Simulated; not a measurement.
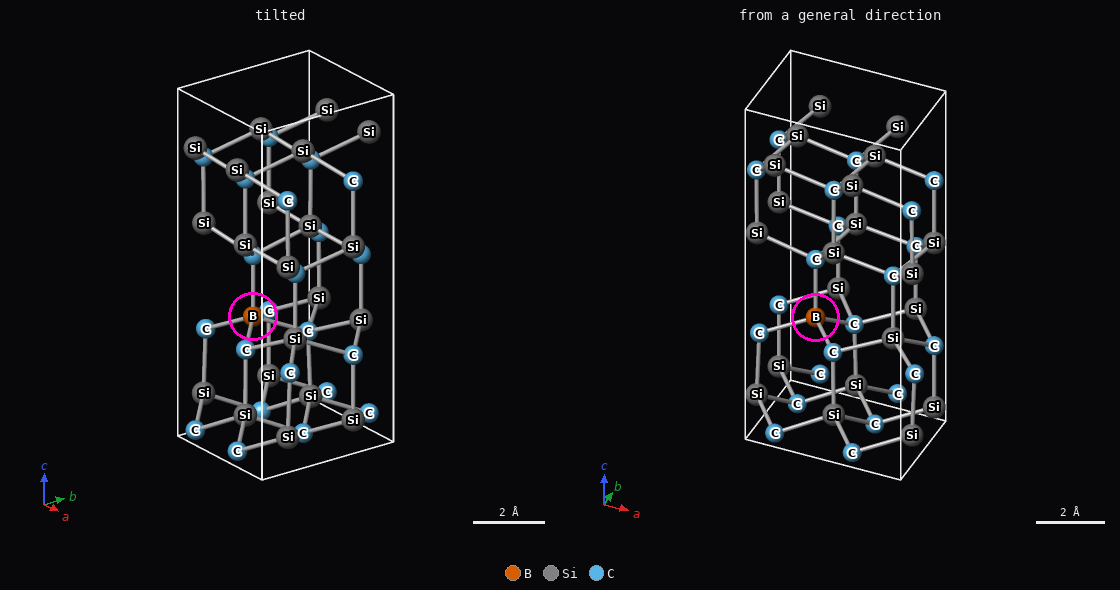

The structure above is drawn in ball-and-stick style and viewed slightly off an axis and from a general direction. Lines trace the edges of the supercell. The host is SiC, in a cell of 32 sites, and the cell carries a charge of -1. A ring marks the defect's site.

Q: Spot the defect.

A: Boron on a silicon site (a substitutional impurity). It is bonded to four C in a tetrahedral arrangement at about 1.8 Å.

The atoms were relaxed in the host's cell with the program, DFT PBE, scalar-relativistic, plane waves, PAW.

Time and hardware: the PBE relaxation behind this (32 atoms in its input) took 72 s of wall time on 4 threads of Arm Neoverse V2, with a peak memory of 1.2 GiB. The machine was shared, so the time is rough. The program was a development build.
